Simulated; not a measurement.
# NaMgF3: densities and their differences

Aim: see in NaMgF3 how the density differs from that of free atoms, which states sit where, how expansion changes the bonding charge, how the density follows a moved atom and where an added electron goes. The geometry is as listed and is not relaxed.

The COD cell was measured well above room temperature, so it is larger than a cold one.

Program: an electronic-structure code. Level of theory: DFT r2SCAN, scalar-relativistic, plane waves, PAW. These are calculated values, not measurements.

## Step 1: Starting point

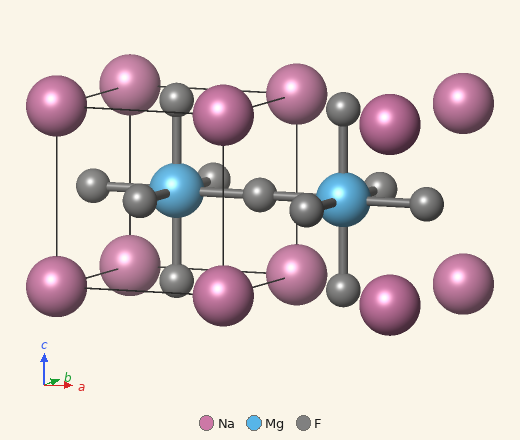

The starting structure, seen slightly off an axis (sodium pink, magnesium blue, fluorine grey). 2×1×1 cells are drawn. Atoms on the faces are drawn again on the opposite ones.

As a file:

```xyz
5
Lattice="3.8760 0.0000 0.0000 0.0000 3.8760 0.0000 0.0000 0.0000 3.8760" Properties=species:S:1:pos:R:3 pbc="T T T"
Na    0.0000    0.0000    0.0000
Mg    1.9380    1.9380    1.9380
F     1.9380    1.9380    0.0000
F     0.0000    1.9380    1.9380
F     1.9380    0.0000    1.9380
```

The structure comes from the Crystallography Open Database.

## Step 2: Self-consistent density

File input.yaml:

```yaml
crystal:
  lattice:
    - [3.876, 0.0, 0.0]
    - [0.0, 3.876, 0.0]
    - [0.0, 0.0, 3.876]
  atoms:
    - { symbol: Na, position: [0.0, 0.0, 0.0] }
    - { symbol: Mg, position: [0.5, 0.5, 0.5] }
    - { symbol: F, position: [0.5, 0.5, 0.0] }
    - { symbol: F, position: [0.0, 0.5, 0.5] }
    - { symbol: F, position: [0.5, 0.0, 0.5] }
basis:
  ecutwfc: 500
  fft_grid_basis: typed
kpoints:
  mp_grid: { grid: [8, 8, 8] }
hamiltonian:
  xc: r2scan
  pseudopotentials: { kind: paw }
scf:
  occupations: { method: gaussian, width: 0.05 }
output:
  forces: true
  stress: true
  eigenvalues: true
  bader: true
  write_density: true
  volumetric_format: npy
  elf: true
```

Launch:

```bash
dft run input.yaml --threads 2 --pin off --max-ram 4096MiB --backend cpu --events-out ev --progress --plain --runs-dir out
```

The program printed, shortened:

```text
Warning: RAYON_NUM_THREADS=2 ignored (pool sized by the plan → 2); use --threads N
[...]
Pseudopotentials: kind: paw
Pseudopotential: Na, paw, valence charge 9, recommended cutoff 500 eV (meta_gga), Na.paw
Pseudopotential: Mg, paw, valence charge 10, recommended cutoff 500 eV (meta_gga), Mg.paw
Pseudopotential: F, paw, valence charge 7, recommended cutoff 500 eV (meta_gga), F.paw
Functional definition: r2SCAN
[...]
Crystal: 5 atoms, lattice volume = 58.231 Å³
Basis set: ecut = 500 eV, 1419 PW (Γ), exchange–correlation on 120×120×120 points (64 copies of the dense FFT grid, shifted against one another)
Bands: 25, of which v1, the nominal top of the filled ones, is band 20 counted from 1 (19 counted from 0)
Symmetry: 48 space group operations
Space group: Pm-3m (ITA 221), of the structure as read, at distance tolerance 3.9e-5 Å
k-points: 35 of 512
[...]
SCF iter   1: F=—  HF=-5852.797947 eV  |F-HF|=—  |Δ(HF+E_count)|=         —  Δρ=9.03e-3  dr2=3.04e-2  dr2_τ=1.03e-1  ethr=1.77e-3  ⟨swp⟩=6.1  Hψ=4157  notcnv=0
[...]
SCF iter   6: F=-5852.898881 eV  HF=-5852.898881 eV  |F-HF|=9.55e-9  |Δ(HF+E_count)|=   8.74e-7  Δρ=9.38e-6  dr2=1.56e-8  dr2_τ=4.07e-9  ethr=2.50e-10  ⟨swp⟩=8.7  Hψ=3828  notcnv=0
[...]
SCF converged after 6 iterations
Free energy (F): -5852.898881 eV
[...]
E sigma→0 (E₀):  -5852.898881 eV
Fermi energy:    4.945659 eV
[...]
--- Forces (eV/Å), atoms counted from 1 ---
  atom   1  Na    -0.00000000    -0.00000000    -0.00000000
  atom   2  Mg     0.00000000     0.00000000     0.00000000
  atom   3  F      0.00000000     0.00000000    -0.00000000
  atom   4  F      0.00000000     0.00000000     0.00000000
  atom   5  F      0.00000000    -0.00000000    -0.00000000
[...]
--- Stress (GPa, compression-positive) ---
        0.707310       0.000000       0.000000
        0.000000       0.707310       0.000000
        0.000000      -0.000000       0.707310
  P = ⅓ Tr σ = 0.7073 GPa (7.073 kbar)
--- Band table (eV; the first three rows and the last of 35) ---
  k-point 0: bands = ["-71.3412", "-48.8249", "-36.4690", "-36.4690", "-36.4690", "-20.1781", "-19.3477", "-19.3477", "-19.2269", "-19.2269", "-19.2269", "-1.3688", "-1.3688", "-1.3688", "0.6848", "0.6848", "0.6848", "0.9366", "0.9366", "0.9366", "8.5003", "16.0107", "16.0107", "16.7348", [...]
--- Bader charges: 5 sites ---
  site symbol  charge [e]  shift [e]
     0     Na      0.9265     0.0000
     1     Mg      1.7870     0.0073
     2      F     -0.9045     0.0024
     3      F     -0.9045     0.0024
     4      F     -0.9045     0.0024
  estimated error of the sums over rays = 1.7e-4 e
```

It took 21 s on 2 threads of Arm Neoverse N1, shared host; peak memory 0.47 GiB.

## Step 3: Density, ELF and deformation density

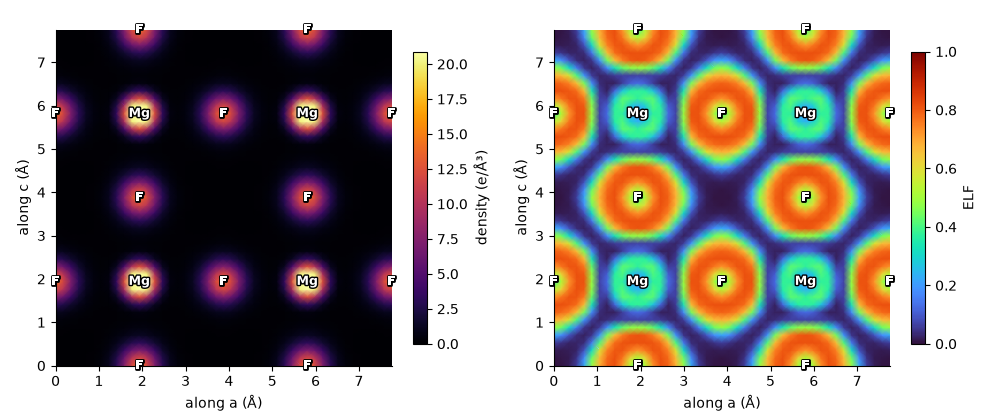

Density (left) and ELF (right) in a lattice plane of the grid's cell (edges 3.88 and 3.88 Å, at 0.500 of the third edge), which holds Mg and F. Only atoms in the plane are labelled; the density scale stops at 20.89 e/Å³. Both are smooth fields of the valence electrons: close to the nuclei they are not physical.

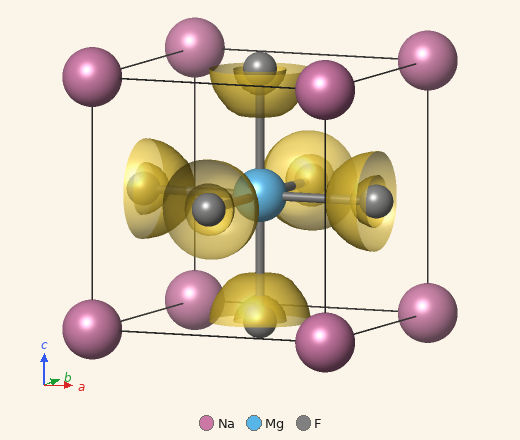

Surface of ELF = 0.76, drawn in one cell.

Outside the cores ELF peaks at 0.82 in the shell around F, 0.6 Å from F.

The reference for the deformation density is the superposition of neutral spherical atoms (taken from a run stopped after its first cycle, not shown).

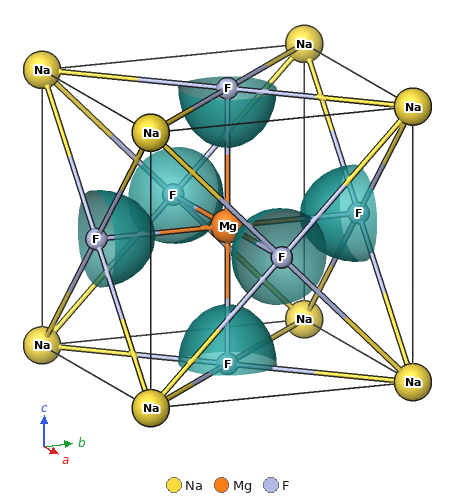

Deformation density (self-consistent density less superposed neutral spherical atoms): teal surfaces at +0.1 (nothing reaches −0.1) e/Å³, in the conventional cell seen slightly off an axis (the regions close to the nuclei are left out).

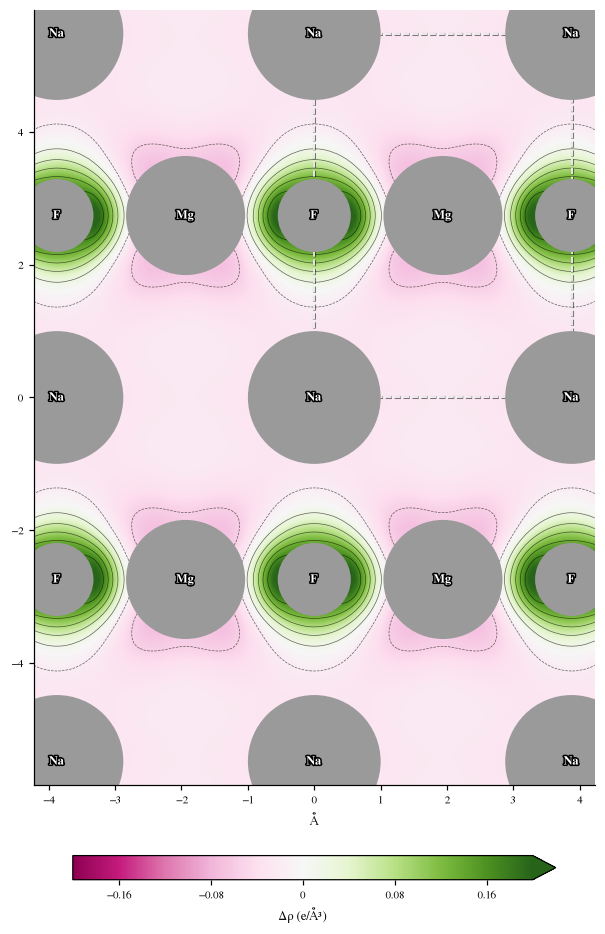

The same field as a map on the (011̄) plane of the conventional cell, with grey discs over the atomic cores.

**Describe the bonding charge.**

F–Mg (1.94 Å): Δρ is +0.03 e/Å³ at the midpoint. F–Na (2.74 Å): Δρ is −0.02 e/Å³ at the midpoint, so little bond charge builds up halfway. Outside the cores the largest gain is 0.2 e/Å³, at the edge of the F core regions, and the largest loss 0.07 e/Å³, at the edge of the Mg core regions. The rearranged charge, half the integral of |Δρ|, is about 0.21 e an atom. Bader charges: Na +0.93, Mg +1.79 and F −0.90 e.

**Metal or insulator at this level?**

It is gapped, with a Kohn–Sham gap of 7.1 eV on the k-point mesh.

## Step 4: Energy-resolved densities and projections

The windows are set from the levels of the base run, in eV from its Fermi level.

Edit input.yaml of step 2 so:

```diff
@@ -21,9 +21,27 @@
   occupations: { method: gaussian, width: 0.05 }
+  n_extra_bands: 6
 output:
   forces: true
-  stress: true
+  stress: false
   eigenvalues: true
-  bader: true
-  write_density: true
+  bader: false
+  write_density: false
   volumetric_format: npy
-  elf: true
+  band_densities:
+    - { e_range: [-4.16, -3.55] }
+    - { e_range: [3.54, 4.15] }
+    - { e_range: [-7.67, -6.28] }
+    - { e_range: [-6.28, -4.92] }
+    - { e_range: [-7.68, -3.53] }
+    - { e_range: [-25.15, -24.05] }
+  dos:
+    e_range: [-30, 8]
+    de: 0.02
+    method: { smearing: { sigma: 0.03, scheme: gaussian } }
+    projected: { site_lists: { F: [F], Mg: [Mg], Na: [Na] } }
+checkpoint:
+  read: start.run
+  write: ck
+  compress: false
+  write_wavefunctions: false
+  write_every: 100000
```

Launch:

```bash
dft run input.yaml --threads 2 --pin off --max-ram 4096MiB --backend cpu --events-out ev --progress --plain --runs-dir out
```

The program printed, shortened:

```text
Warning: RAYON_NUM_THREADS=2 ignored (pool sized by the plan → 2); use --threads N
scf.n_extra_bands = 6 over 20 filled bands (N_el = 40.0): the run solves 26 bands
[...]
[... 5 set-up lines as earlier in the session ...]
[...]
Crystal: 5 atoms, lattice volume = 58.231 Å³
Basis set: ecut = 500 eV, 1419 PW (Γ), exchange–correlation on 120×120×120 points (64 copies of the dense FFT grid, shifted against one another)
Bands: 26, of which v1, the nominal top of the filled ones, is band 20 counted from 1 (19 counted from 0)
[... 2 set-up lines as earlier in the session ...]
[...]
--- Forces (eV/Å), atoms counted from 1 ---
  atom   1  Na    -0.00000000    -0.00000000    -0.00000000
  atom   2  Mg     0.00000000    -0.00000000    -0.00000000
  atom   3  F     -0.00000000     0.00000000     0.00000000
  atom   4  F      0.00000000     0.00000000     0.00000000
  atom   5  F      0.00000000    -0.00000000     0.00000000
[...]
--- Band table (eV; the first three rows and the last of 35) ---
[... band rows left out ...]
[...]
--- Band densities, each state counted as filled ---
  window                                       electrons  max residual (eV)  cut levels
  e_range: [-4.16, -3.55]                       3.988281             2.3e-6           0
  e_range: [3.54, 4.15]                         0.074219             2.0e-4           0
  e_range: [-7.67, -6.28]                       1.902344             2.3e-6           0
  e_range: [-6.28, -4.92]                       6.816406             2.2e-6           0
  e_range: [-7.68, -3.53]                      18.000000             2.3e-6           0
  e_range: [-25.15, -24.05]                    12.000000             2.4e-6           0
```

Wall time 6.1 s (2 threads of Arm Neoverse N1, shared host); peak memory 0.46 GiB.

| window (eV from the valence-band maximum) | what it holds | electrons a cell | main Löwdin character |
| --- | --- | --- | --- |
| −21.6 to −20.5 eV | a separate group of bands (semicore or deep states) | 12.00 | Na 2p (50 %) and F 2s (50 %) |
| −4.1 to 0.0 eV | the whole upper valence band | 18.00 | F 2p (over 95 %) |
| −4.1 to −2.7 eV | the lower third of the upper valence band | 1.90 | F 2p (95 %) |
| −2.7 to −1.4 eV | the middle third of the upper valence band | 6.82 | F 2p (over 95 %) |
| −0.6 to 0.0 eV | the top of the valence band | 3.99 | F 2p (over 95 %) |
| +7.1 to +7.7 eV | the bottom of the conduction band | 0.07 | Na 3s (65 %), F 2s (20 %) and Mg 3s (10 %) |

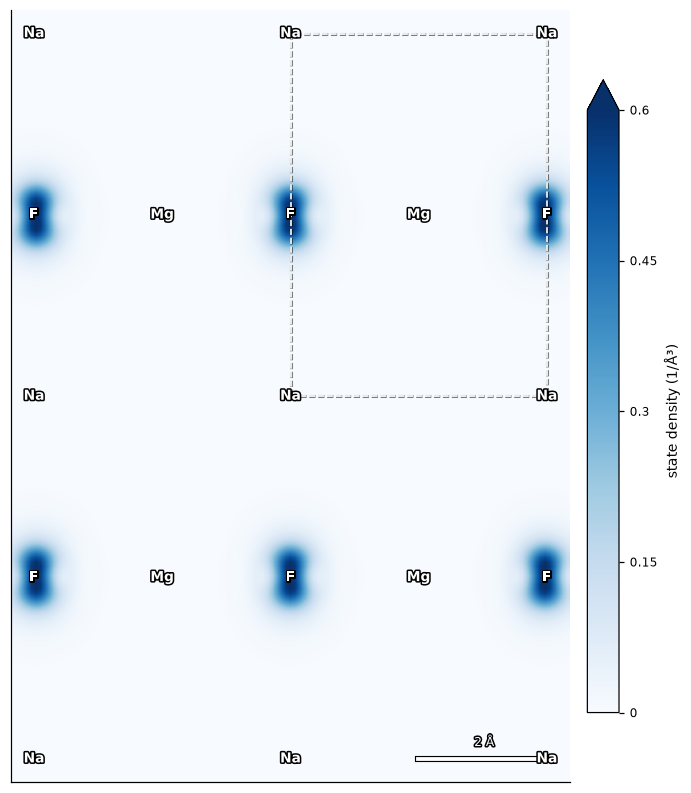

Density of the Kohn–Sham states from −0.6 to 0.0 eV about the valence-band maximum (the top of the valence band), scaled to one electron a cell: a map on the (101̄) plane of the conventional cell.

**Which atoms and orbitals make up these states?**

- Löwdin projections on the PAW files' atomic orbitals give F 2p (over 95 %).
- In space (atomic cells sized by Bader volumes) the density divides as F over 95 %, Na little and Mg little.
- It nearly vanishes midway along F–Na contacts.
- The states are tightly held on the atoms.

(Part 1 of 2 ends here.)
